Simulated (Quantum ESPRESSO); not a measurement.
# Neighbours in Ba₂YOsO₆, shell by shell

Ba₂YOsO₆, cubic, space group Fm3̄m (No. 225), with a = 8.438 Å. This is the relaxed structure, by PBE in Quantum ESPRESSO.

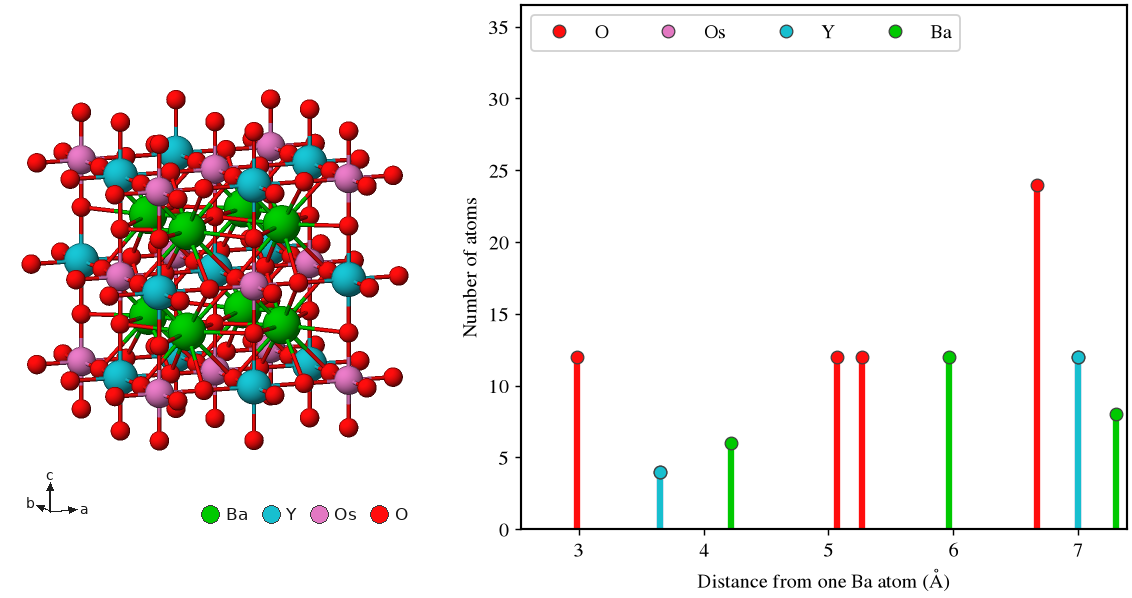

Counting outward from one Ba, the atoms come in shells: 12 O at 2.99 Å, 4 Os at 3.65 Å, 4 Y at 3.65 Å and 6 Ba at 4.22 Å. These are the distances at which a pair distribution function of the crystal peaks. The nearest other Ba atoms lie 4.22 Å away, 1.41 times as far as the first shell.

```
distance (Å)  element  atoms
       2.986        O     12
       3.654       Os      4
       3.654        Y      4
       4.219       Ba      6
       5.065        O     12
       5.270        O     12
       5.966       Ba     12
       6.672        O     24
       6.996       Os     12
       6.996        Y     12
       7.307       Ba      8
```

Cost of the run (Quantum ESPRESSO's pw.x, cell relaxation, PBE, spin-polarised, Ba2YOsO6, 10 atoms, k-mesh 6×6×6, cutoff 612.3 eV): 6.7 min of wall time on 4 MPI ranks of Arm Neoverse V2, shared host.

[This study's Quantum ESPRESSO runs used version 7.5.]
